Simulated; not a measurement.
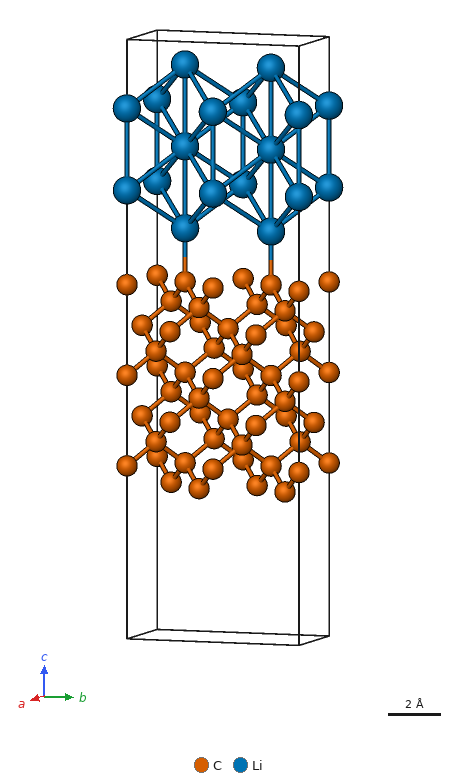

Figure 1. The starting structure (ball-and-stick view of the 1 × 2 repeat of the cell, with the vacuum cut short, seen slightly off an axis). An atom can appear more than once, as a periodic image.

# Geometry relaxation, with input and output: LiC4 (part 1 of 4)

LiC4 (interface cell, 25 atoms in the cell), computed with DFT PBEsol, scalar-relativistic, plane waves, PAW, no spin polarisation.

The structure derives from an entry of the Crystallography Open Database. It belongs to a series of runs on one base structure; here: film shifted by (0.5, 0.5) in the plane.

### Input
```yaml
crystal:
  lattice:
    - [3.5538092279, 0.0, 0.0]
    - [0.0, 3.5538092279, 0.0]
    - [0.0, 0.0, 31.5204005589]
  atoms:
    - { symbol: C, position: [0.25, 0.25, 0.2379411387] }
    - { symbol: C, position: [0.75, 0.75, 0.2379411387] }
    - { symbol: C, position: [0.5, 0.5, 0.2661277191] }
    - { symbol: C, position: [0.0, 0.0, 0.2661277191] }
    - { symbol: C, position: [0.75, 0.25, 0.2943142996] }
    - { symbol: C, position: [0.25, 0.75, 0.2943142996] }
    - { symbol: C, position: [0.0, 0.5, 0.3225008801] }
    - { symbol: C, position: [0.5, 0.0, 0.3225008801] }
    - { symbol: C, position: [0.25, 0.25, 0.3506874606] }
    - { symbol: C, position: [0.75, 0.75, 0.3506874606] }
    - { symbol: C, position: [0.5, 0.5, 0.378874041] }
    - { symbol: C, position: [0.0, 0.0, 0.378874041] }
    - { symbol: C, position: [0.75, 0.25, 0.4070606215] }
    - { symbol: C, position: [0.25, 0.75, 0.4070606215] }
    - { symbol: C, position: [0.0, 0.5, 0.435247202] }
    - { symbol: C, position: [0.5, 0.0, 0.435247202] }
    - { symbol: C, position: [0.25, 0.25, 0.4634337825] }
    - { symbol: C, position: [0.75, 0.75, 0.4634337825] }
    - { symbol: C, position: [0.5, 0.5, 0.4916203629] }
    - { symbol: C, position: [0.0, 0.0, 0.4916203629] }
    - { symbol: Li, position: [0.5, 0.5, 0.5582438818] }
    - { symbol: Li, position: [0.0003340166, 0.9996659834, 0.6091976267] }
    - { symbol: Li, position: [0.5006680332, 0.4993319668, 0.6601513716] }
    - { symbol: Li, position: [0.0010020498, 0.9989979502, 0.7111051164] }
    - { symbol: Li, position: [0.5013360664, 0.4986639336, 0.7620588613] }
basis:
  ecutwfc: 420
kpoints:
  mp_grid: { grid: [10, 10, 1] }
hamiltonian:
  xc: pbesol
scf:
  occupations: { method: gaussian, width: 0.1 }
output:
  forces: true
  eigenvalues: true
  populations: true
  write_density: true
  write_potential: true
  elf: true
  volumetric_format: npy
relax:
  adjacent_minimum: "off"
  f_tol: 0.03
  max_steps: 70
efield:
  axis: 3
  dipole_correction: true
  ramp_width: 0.04
```

Hardware: 4 threads of Arm Neoverse V1, 24 GiB of memory available, shared host.

Launch command:
```bash
dft run input.yaml --threads 4 --pin off --max-ram 10240MiB --backend cpu --events-out ev --progress --plain --runs-dir out
```

### What the program printed
```
Engine: dft, aarch64-unknown-linux-gnu
Pseudopotentials: kind: paw
Pseudopotential: C, paw, valence charge 4, recommended cutoff 420 eV (normal), C.paw
Pseudopotential: Li, paw, valence charge 3, recommended cutoff 420 eV (normal), Li.paw
Functional definition: PBEsol
  exchange = pbesol_x
  correlation = pbesol_c
Crystal: 25 atoms, lattice volume = 398.089 Å³
Basis set: ecut = 420 eV, 7717 PW (Γ), exchange–correlation on 48×48×432 points (8 copies of the dense FFT grid, shifted against one another)
Bands: 73, of which v1, the nominal top of the filled ones, is band 48 counted from 1 (47 counted from 0)
Symmetry: 2 space group operations
Space group: Cm (ITA 8), of the structure as read, at distance tolerance 7.4e-5 Å
k-points: 31 of 100 (time reversal used)
Non-local potential: C, projectors of the file, l = 0: 2, l = 1: 2, l = 2: 1
Non-local potential: Li, projectors of the file, l = 0: 3, l = 1: 2, l = 2: 1
PAW form: soft (Blöchl's): semilocal exchange-correlation on the pseudo side does not see the compensation charge
PAW frozen core: C, regenerated for the run's functional, and the local potential with it (the file was generated under x = pbe(κ = 0.804, μ = 0.2195149727645171), c = pbe(β = 0.06672455060314922))
PAW one-centre angular grid: C, 110 points (default); XC on 64 Gauss nodes
PAW one-centre angular grid: Li, 110 points (default); XC on 64 Gauss nodes
Initial density: superposition of atomic densities (neutral atoms: chi_scale 0, normalization atom), corrected by the library's trained network
Initial wavefunctions: pseudopotential atomic-orbital guess
Functional: x = pbesol(κ = 0.804, μ = 0.12345679012345678), c = pbesol(β = 0.046)
SCF iter   1: F=—  HF=-5935.348984 eV  |F-HF|=—  |Δ(HF+E_count)|=         —  Δρ=6.66e-3  dr2=1.22e0  ethr=1.77e-3  p=0.299 e·Å  D=1.36e-1 V/Å  ΔV_dip=-4.28 eV  dr2_dipole=6.16e-1  V_vac-E_F(+/−)=2.85/7.13 eV  ⟨swp⟩=17.2  Hψ=18467  notcnv=0  defer=314
efield: sawtooth ramp at fractional position 0.9800 (placed from the atoms, in the widest stretch of the axis that holds none; the zero of the levels goes with the place), width 0.0400; the density the first Hamiltonian is built on has a dipole p = 0.299 e·Å; the dipole correction subtracts the counter field D = 1.36e-1 V/Å, which shifts the + side's vacuum level by -4.28 eV against the − side's; the planar-averaged density in the ramp window peaks in size at 5.8e-5 e/Å³
preconditioner: auto → LDOS  [metal: Δε(μ)=0.024 eV  Ē_g=13.118 eV  σ=0.100 eV  W_gap=0.14  n_scr=72 (ndim 8)  ℏωp=17.2 eV  f_vac=0.386  D(μ)=5.44/eV (n_scr^D=14)  β→1.0]
SCF iter   2: F=—  HF=-5935.260496 eV  |F-HF|=—  |Δ(HF+E_count)|=   8.85e-2  Δρ=2.35e-3  dr2=1.19e-1  ethr=1.29e-3  p=0.306 e·Å  D=1.39e-1 V/Å  ΔV_dip=-4.39 eV  dr2_dipole=5.68e-2  V_vac-E_F(+/−)=3.00/7.39 eV  ⟨swp⟩=2.4  Hψ=3272  notcnv=0  defer=521
SCF iter   3: F=—  HF=-5935.254462 eV  |F-HF|=—  |Δ(HF+E_count)|=   6.03e-3  Δρ=7.29e-4  dr2=1.64e-2  ethr=1.25e-4  p=0.307 e·Å  D=1.40e-1 V/Å  ΔV_dip=-4.40 eV  dr2_dipole=6.30e-3  V_vac-E_F(+/−)=3.05/7.45 eV  ⟨swp⟩=2.0  Hψ=2615  notcnv=0  defer=541
SCF iter   4: F=—  HF=-5935.254063 eV  |F-HF|=—  |Δ(HF+E_count)|=   4.00e-4  Δρ=3.03e-4  dr2=9.11e-4  ethr=1.73e-5  p=0.309 e·Å  D=1.40e-1 V/Å  ΔV_dip=-4.42 eV  dr2_dipole=1.54e-5  V_vac-E_F(+/−)=3.07/7.50 eV  ⟨swp⟩=2.1  Hψ=2812  notcnv=0  defer=532
SCF iter   5: F=—  HF=-5935.253942 eV  |F-HF|=—  |Δ(HF+E_count)|=   1.21e-4  Δρ=1.33e-4  dr2=1.53e-4  ethr=9.58e-7  p=0.309 e·Å  D=1.41e-1 V/Å  ΔV_dip=-4.43 eV  dr2_dipole=1.72e-5  V_vac-E_F(+/−)=3.09/7.52 eV  ⟨swp⟩=2.0  Hψ=2990  notcnv=0  defer=528
SCF iter   6: F=—  HF=-5935.253925 eV  |F-HF|=—  |Δ(HF+E_count)|=   1.64e-5  Δρ=5.97e-5  dr2=3.91e-5  ethr=1.61e-7  p=0.309 e·Å  D=1.41e-1 V/Å  ΔV_dip=-4.43 eV  dr2_dipole=2.19e-5  V_vac-E_F(+/−)=3.10/7.53 eV  ⟨swp⟩=2.0  Hψ=3045  notcnv=0  defer=524
SCF iter   7: F=-5935.253904 eV  HF=-5935.253925 eV  |F-HF|=2.07e-5  |Δ(HF+E_count)|=   3.73e-7  Δρ=2.45e-5  dr2=1.21e-5  ethr=2.37e-8  p=0.309 e·Å  D=1.41e-1 V/Å  ΔV_dip=-4.43 eV  dr2_dipole=1.12e-5  V_vac-E_F(+/−)=3.10/7.54 eV  ⟨swp⟩=39.7  Hψ=32040  notcnv=0
SCF 1 converged in 7 iterations: F = -5935.253904 eV  dr2 = 1.21e-5
  greatest PAW one-centre occupation: 1.000 electrons in one spin orbital (limit 2), on the Li atom at site 20 (counted from 0), in its partial waves of l = 0
relax step   1: F+E_penalty+E_count = -5935.25390410 eV  Δ(F+E_penalty+E_count) = +0.000e0 eV  max|allowed force component| = 2.416e0 eV/Å  Δτ_max = 0.0000 Å  (7 SCF iters, dr2 threshold 2.25e-5 eV, accepted)
Initial density: handed on by an earlier stage of this run
Initial wavefunctions: those handed on with the density
iter 1 solved again at ethr=9.12e-4 eV; its pass at ethr=3.10e-3 eV (dr2=8.66e-1 eV) is discarded
SCF iter   1: F=—  HF=-5935.756901 eV  |F-HF|=—  |Δ(HF+E_count)|=         —  Δρ=7.53e-3  dr2=8.58e-1  ethr=9.12e-4  p=0.309 e·Å  D=1.41e-1 V/Å  ΔV_dip=-4.43 eV  dr2_dipole=2.77e-3  V_vac-E_F(+/−)=3.07/7.50 eV  ⟨swp⟩=1.2  Hψ=7607  notcnv=0  defer=493
efield: sawtooth ramp at fractional position 0.9800 (handed on by an earlier solve), width 0.0400; the density the first Hamiltonian is built on has a dipole p = 0.309 e·Å; the dipole correction subtracts the counter field D = 1.41e-1 V/Å, which shifts the + side's vacuum level by -4.43 eV against the − side's; the planar-averaged density in the ramp window peaks in size at 4.2e-6 e/Å³
preconditioner: auto → LDOS  [metal: Δε(μ)=0.039 eV  Ē_g=13.322 eV  σ=0.100 eV  W_gap=0.22  n_scr=72 (ndim 8)  ℏωp=17.2 eV  f_vac=0.383  D(μ)=5.42/eV (n_scr^D=14)  β→1.0]
SCF iter   2: F=—  HF=-5935.694958 eV  |F-HF|=—  |Δ(HF+E_count)|=   6.19e-2  Δρ=1.90e-3  dr2=1.96e-2  ethr=9.03e-4  p=0.303 e·Å  D=1.38e-1 V/Å  ΔV_dip=-4.35 eV  dr2_dipole=4.96e-3  V_vac-E_F(+/−)=3.08/7.43 eV  ⟨swp⟩=2.0  Hψ=2131  notcnv=0  defer=493
SCF iter   3: F=—  HF=-5935.692828 eV  |F-HF|=—  |Δ(HF+E_count)|=   2.13e-3  Δρ=8.24e-4  dr2=9.48e-3  ethr=2.07e-5  p=0.303 e·Å  D=1.38e-1 V/Å  ΔV_dip=-4.34 eV  dr2_dipole=4.66e-3  V_vac-E_F(+/−)=3.09/7.43 eV  ⟨swp⟩=3.0  Hψ=4124  notcnv=0  defer=508
SCF iter   4: F=—  HF=-5935.692114 eV  |F-HF|=—  |Δ(HF+E_count)|=   7.14e-4  Δρ=3.57e-4  dr2=1.53e-3  ethr=9.98e-6  p=0.302 e·Å  D=1.37e-1 V/Å  ΔV_dip=-4.33 eV  dr2_dipole=3.84e-4  V_vac-E_F(+/−)=3.08/7.42 eV  ⟨swp⟩=1.6  Hψ=1990  notcnv=0  defer=508
SCF iter   5: F=—  HF=-5935.692000 eV  |F-HF|=—  |Δ(HF+E_count)|=   1.14e-4  Δρ=7.26e-5  dr2=5.42e-5  ethr=1.61e-6  p=0.302 e·Å  D=1.37e-1 V/Å  ΔV_dip=-4.33 eV  dr2_dipole=1.99e-5  V_vac-E_F(+/−)=3.08/7.41 eV  ⟨swp⟩=2.2  Hψ=2510  notcnv=0  defer=508
SCF iter   6: F=-5935.691990 eV  HF=-5935.692002 eV  |F-HF|=1.25e-5  |Δ(HF+E_count)|=   2.65e-6  Δρ=2.47e-5  dr2=9.99e-6  ethr=5.71e-8  p=0.302 e·Å  D=1.37e-1 V/Å  ΔV_dip=-4.32 eV  dr2_dipole=4.75e-6  V_vac-E_F(+/−)=3.08/7.41 eV  ⟨swp⟩=30.8  Hψ=29330  notcnv=0
SCF 2 converged in 6 iterations: F = -5935.691990 eV  dr2 = 9.99e-6
relax step   2: F+E_penalty+E_count = -5935.69198982 eV  Δ(F+E_penalty+E_count) = -4.381e-1 eV  max|allowed force component| = 1.314e0 eV/Å  Δτ_max = 0.1973 Å  (6 SCF iters, dr2 threshold 1.00e-4 eV, accepted)
[... from here on the SCF iterations and repeated set-up lines of each step are left out, up to the last step ...]
SCF 3 converged in 5 iterations: F = -5935.795799 eV  dr2 = 5.67e-5
relax step   3: F+E_penalty+E_count = -5935.79579912 eV  Δ(F+E_penalty+E_count) = -1.038e-1 eV  max|allowed force component| = 1.179e-1 eV/Å  Δτ_max = 0.1487 Å  (5 SCF iters, dr2 threshold 1.00e-4 eV, accepted)
SCF 4 converged in 10 iterations: F = -5935.807702 eV  dr2 = 1.31e-9
relax step   4: F+E_penalty+E_count = -5935.80770234 eV  Δ(F+E_penalty+E_count) = -1.190e-2 eV  max|allowed force component| = 1.168e-1 eV/Å  Δτ_max = 0.1142 Å  (10 SCF iters, accepted)
SCF 5 converged in 8 iterations: F = -5935.824215 eV  dr2 = 8.82e-8
relax step   5: F+E_penalty+E_count = -5935.82421465 eV  Δ(F+E_penalty+E_count) = -1.651e-2 eV  max|allowed force component| = 1.314e-1 eV/Å  Δτ_max = 0.1901 Å  (8 SCF iters, accepted)
SCF 6 converged in 6 iterations: F = -5935.858329 eV  dr2 = 6.65e-6
relax step   6: F+E_penalty+E_count = -5935.85832937 eV  Δ(F+E_penalty+E_count) = -3.411e-2 eV  max|allowed force component| = 1.576e-1 eV/Å  Δτ_max = 0.1958 Å  (6 SCF iters, dr2 threshold 1.70e-5 eV, accepted)
SCF 7 converged in 5 iterations: F = -5935.897890 eV  dr2 = 2.02e-5
relax step   7: F+E_penalty+E_count = -5935.89789045 eV  Δ(F+E_penalty+E_count) = -3.956e-2 eV  max|allowed force component| = 1.727e-1 eV/Å  Δτ_max = 0.1948 Å  (5 SCF iters, dr2 threshold 2.48e-5 eV, accepted)
SCF 8 converged in 6 iterations: F = -5935.960111 eV  dr2 = 3.89e-6
relax step   8: F+E_penalty+E_count = -5935.96011145 eV  Δ(F+E_penalty+E_count) = -6.222e-2 eV  max|allowed force component| = 2.393e-1 eV/Å  Δτ_max = 0.1965 Å  (6 SCF iters, dr2 threshold 2.98e-5 eV, accepted)
SCF 9 converged in 5 iterations: F = -5936.023292 eV  dr2 = 3.52e-5
relax step   9: F+E_penalty+E_count = -5936.02329150 eV  Δ(F+E_penalty+E_count) = -6.318e-2 eV  max|allowed force component| = 1.896e-1 eV/Å  Δτ_max = 0.1957 Å  (5 SCF iters, dr2 threshold 5.73e-5 eV, accepted)
SCF 10 converged in 6 iterations: F = -5936.088301 eV  dr2 = 6.69e-6
relax step  10: F+E_penalty+E_count = -5936.08830119 eV  Δ(F+E_penalty+E_count) = -6.501e-2 eV  max|allowed force component| = 4.062e-1 eV/Å  Δτ_max = 0.1951 Å  (6 SCF iters, dr2 threshold 2.26e-5 eV, accepted)
SCF 11 converged in 5 iterations: F = -5936.243624 eV  dr2 = 2.56e-5
relax step  11: F+E_penalty+E_count = -5936.24362377 eV  Δ(F+E_penalty+E_count) = -1.553e-1 eV  max|allowed force component| = 3.459e-1 eV/Å  Δτ_max = 0.1948 Å  (5 SCF iters, dr2 threshold 1.00e-4 eV, accepted)
SCF 12 converged in 5 iterations: F = -5936.471445 eV  dr2 = 1.46e-5
relax step  12: F+E_penalty+E_count = -5936.47144470 eV  Δ(F+E_penalty+E_count) = -2.278e-1 eV  max|allowed force component| = 4.125e-1 eV/Å  Δτ_max = 0.1951 Å  (5 SCF iters, dr2 threshold 8.68e-5 eV, accepted)
SCF 13 converged in 5 iterations: F = -5936.739296 eV  dr2 = 1.79e-5
relax step  13: F+E_penalty+E_count = -5936.73929567 eV  Δ(F+E_penalty+E_count) = -2.679e-1 eV  max|allowed force component| = 4.151e-1 eV/Å  Δτ_max = 0.1946 Å  (5 SCF iters, dr2 threshold 1.00e-4 eV, accepted)
SCF 14 converged in 5 iterations: F = -5936.982517 eV  dr2 = 3.27e-5
relax step  14: F+E_penalty+E_count = -5936.98251704 eV  Δ(F+E_penalty+E_count) = -2.432e-1 eV  max|allowed force component| = 3.572e-1 eV/Å  Δτ_max = 0.1969 Å  (5 SCF iters, dr2 threshold 1.00e-4 eV, accepted)
SCF 15 converged in 5 iterations: F = -5937.115483 eV  dr2 = 4.06e-5
relax step  15: F+E_penalty+E_count = -5937.11548275 eV  Δ(F+E_penalty+E_count) = -1.330e-1 eV  max|allowed force component| = 2.218e-1 eV/Å  Δτ_max = 0.1949 Å  (5 SCF iters, dr2 threshold 9.45e-5 eV, accepted)
SCF 16 converged in 6 iterations: F = -5937.135019 eV  dr2 = 6.99e-6
relax step  16: F+E_penalty+E_count = -5937.13501891 eV  Δ(F+E_penalty+E_count) = -1.954e-2 eV  max|allowed force component| = 8.276e-1 eV/Å  Δτ_max = 0.2000 Å  (6 SCF iters, dr2 threshold 1.90e-5 eV, accepted)
SCF 17 converged in 6 iterations: F = -5937.166841 eV  dr2 = 7.95e-6
relax step  17: F+E_penalty+E_count = -5937.16684126 eV  Δ(F+E_penalty+E_count) = -3.182e-2 eV  max|allowed force component| = 1.226e-1 eV/Å  Δτ_max = 0.1661 Å  (6 SCF iters, dr2 threshold 1.00e-4 eV, accepted)
SCF 18 converged in 9 iterations: F = -5937.179522 eV  dr2 = 1.54e-8
relax step  18: F+E_penalty+E_count = -5937.17952163 eV  Δ(F+E_penalty+E_count) = -1.268e-2 eV  max|allowed force component| = 1.155e-1 eV/Å  Δτ_max = 0.1006 Å  (9 SCF iters, dr2 threshold 9.40e-7 eV, accepted)
SCF 19 converged in 12 iterations: F = -5937.216334 eV  dr2 = 1.28e-10
relax step  19: F+E_penalty+E_count = -5937.21633365 eV  Δ(F+E_penalty+E_count) = -3.681e-2 eV  max|allowed force component| = 2.301e-1 eV/Å  Δτ_max = 0.1941 Å  (12 SCF iters, accepted)
SCF 20 converged in 6 iterations: F = -5937.294061 eV  dr2 = 3.11e-5
relax step  20: F+E_penalty+E_count = -5937.29406054 eV  Δ(F+E_penalty+E_count) = -7.773e-2 eV  max|allowed force component| = 3.674e-1 eV/Å  Δτ_max = 0.1918 Å  (6 SCF iters, dr2 threshold 4.70e-5 eV, accepted)
SCF 21 converged in 6 iterations: F = -5937.456971 eV  dr2 = 4.52e-5
relax step  21: F+E_penalty+E_count = -5937.45697088 eV  Δ(F+E_penalty+E_count) = -1.629e-1 eV  max|allowed force component| = 5.096e-1 eV/Å  Δτ_max = 0.1716 Å  (6 SCF iters, dr2 threshold 1.00e-4 eV, accepted)
SCF 22 converged in 5 iterations: F = -5937.682496 eV  dr2 = 4.93e-5
relax step  22: F+E_penalty+E_count = -5937.68249626 eV  Δ(F+E_penalty+E_count) = -2.255e-1 eV  max|allowed force component| = 7.449e-1 eV/Å  Δτ_max = 0.1938 Å  (5 SCF iters, dr2 threshold 1.00e-4 eV, accepted)
SCF 23 converged in 5 iterations: F = -5937.877229 eV  dr2 = 6.59e-5
relax step  23: F+E_penalty+E_count = -5937.87722910 eV  Δ(F+E_penalty+E_count) = -1.947e-1 eV  max|allowed force component| = 6.737e-1 eV/Å  Δτ_max = 0.1940 Å  (5 SCF iters, dr2 threshold 1.00e-4 eV, accepted)
SCF 24 converged in 7 iterations: F = -5937.877263 eV  dr2 = 1.03e-5
relax step  24: F+E_penalty+E_count = -5937.87726301 eV  Δ(F+E_penalty+E_count) = -3.391e-5 eV  max|allowed force component| = 1.539e0 eV/Å  Δτ_max = 0.1907 Å  (7 SCF iters, dr2 threshold 1.00e-4 eV, accepted)
SCF 25 converged in 6 iterations: F = -5937.984060 eV  dr2 = 1.51e-5
relax step  25: F+E_penalty+E_count = -5937.98406036 eV  Δ(F+E_penalty+E_count) = -1.068e-1 eV  max|allowed force component| = 1.574e-1 eV/Å  Δτ_max = 0.1897 Å  (6 SCF iters, dr2 threshold 1.00e-4 eV, accepted)
SCF 26 converged in 8 iterations: F = -5937.991603 eV  dr2 = 1.18e-8
relax step  26: F+E_penalty+E_count = -5937.99160290 eV  Δ(F+E_penalty+E_count) = -7.543e-3 eV  max|allowed force component| = 8.628e-2 eV/Å  Δτ_max = 0.1136 Å  (8 SCF iters, dr2 threshold 1.55e-6 eV, accepted)
SCF 27 converged in 7 iterations: F = -5937.994416 eV  dr2 = 8.89e-8
relax step  27: F+E_penalty+E_count = -5937.99441602 eV  Δ(F+E_penalty+E_count) = -2.813e-3 eV  max|allowed force component| = 2.667e-2 eV/Å  Δτ_max = 0.0746 Å  (7 SCF iters, accepted)
SCF iter   1: F=—  HF=-5937.996082 eV  |F-HF|=—  |Δ(HF+E_count)|=         —  Δρ=1.52e-3  dr2=1.00e-2  ethr=1.06e-4  p=0.310 e·Å  D=1.41e-1 V/Å  ΔV_dip=-4.44 eV  dr2_dipole=3.02e-3  V_vac-E_F(+/−)=2.80/7.24 eV  ⟨swp⟩=3.4  Hψ=4886  notcnv=0  defer=426
efield: sawtooth ramp at fractional position 0.9800 (handed on by an earlier solve), width 0.0400; the density the first Hamiltonian is built on has a dipole p = 0.310 e·Å; the dipole correction subtracts the counter field D = 1.41e-1 V/Å, which shifts the + side's vacuum level by -4.44 eV against the − side's; the planar-averaged density in the ramp window peaks in size at 7.6e-7 e/Å³
preconditioner: auto → LDOS  [metal: Δε(μ)=0.009 eV  Ē_g=13.728 eV  σ=0.100 eV  W_gap=0.05  n_scr=72 (ndim 8)  ℏωp=17.2 eV  f_vac=0.434  D(μ)=5.35/eV (n_scr^D=14)  β→1.0]
SCF iter   2: F=—  HF=-5937.994953 eV  |F-HF|=—  |Δ(HF+E_count)|=   1.13e-3  Δρ=5.11e-4  dr2=2.33e-3  ethr=1.06e-5  p=0.311 e·Å  D=1.41e-1 V/Å  ΔV_dip=-4.45 eV  dr2_dipole=5.19e-4  V_vac-E_F(+/−)=2.80/7.25 eV  ⟨swp⟩=2.4  Hψ=3767  notcnv=0  defer=451
SCF iter   3: F=—  HF=-5937.994618 eV  |F-HF|=—  |Δ(HF+E_count)|=   3.34e-4  Δρ=1.03e-4  dr2=1.37e-4  ethr=2.46e-6  p=0.310 e·Å  D=1.41e-1 V/Å  ΔV_dip=-4.44 eV  dr2_dipole=5.12e-5  V_vac-E_F(+/−)=2.80/7.25 eV  ⟨swp⟩=2.2  Hψ=2762  notcnv=0  defer=451
SCF iter   4: F=—  HF=-5937.994611 eV  |F-HF|=—  |Δ(HF+E_count)|=   7.24e-6  Δρ=4.22e-5  dr2=1.87e-5  ethr=1.44e-7  p=0.310 e·Å  D=1.41e-1 V/Å  ΔV_dip=-4.44 eV  dr2_dipole=4.60e-6  V_vac-E_F(+/−)=2.80/7.25 eV  ⟨swp⟩=2.2  Hψ=2864  notcnv=0  defer=451
SCF iter   5: F=—  HF=-5937.994865 eV  |F-HF|=—  |Δ(HF+E_count)|=   2.54e-4  Δρ=1.15e-5  dr2=9.36e-7  ethr=1.97e-8  p=0.310 e·Å  D=1.41e-1 V/Å  ΔV_dip=-4.44 eV  dr2_dipole=1.03e-7  V_vac-E_F(+/−)=2.81/7.25 eV  ⟨swp⟩=2.2  Hψ=2769  notcnv=0  defer=451
SCF iter   6: F=—  HF=-5937.994865 eV  |F-HF|=—  |Δ(HF+E_count)|=   6.50e-8  Δρ=3.41e-6  dr2=1.12e-7  ethr=1.05e-10  p=0.310 e·Å  D=1.41e-1 V/Å  ΔV_dip=-4.44 eV  dr2_dipole=1.24e-9  V_vac-E_F(+/−)=2.81/7.25 eV  ⟨swp⟩=24.0  Hψ=23715  notcnv=0
SCF iter   7: F=-5937.994866 eV  HF=-5937.994866 eV  |F-HF|=1.40e-8  |Δ(HF+E_count)|=   9.77e-8  Δρ=1.49e-6  dr2=1.79e-8  ethr=1.05e-10  p=0.310 e·Å  D=1.41e-1 V/Å  ΔV_dip=-4.44 eV  dr2_dipole=3.30e-9  V_vac-E_F(+/−)=2.81/7.25 eV  ⟨swp⟩=14.9  Hψ=16836  notcnv=0
SCF 28 converged in 7 iterations: F = -5937.994866 eV  dr2 = 1.79e-8
relax step  28: F+E_penalty+E_count = -5937.99486558 eV  Δ(F+E_penalty+E_count) = -4.496e-4 eV  max|allowed force component| = 2.141e-2 eV/Å  Δτ_max = 0.0640 Å  (7 SCF iters, accepted)
```

Time and hardware: the PBEsol relaxation behind this (25 atoms in its input) needed 20 min of wall time on 4 threads of Arm Neoverse V1. The machine was shared with other jobs. The program was a development build.
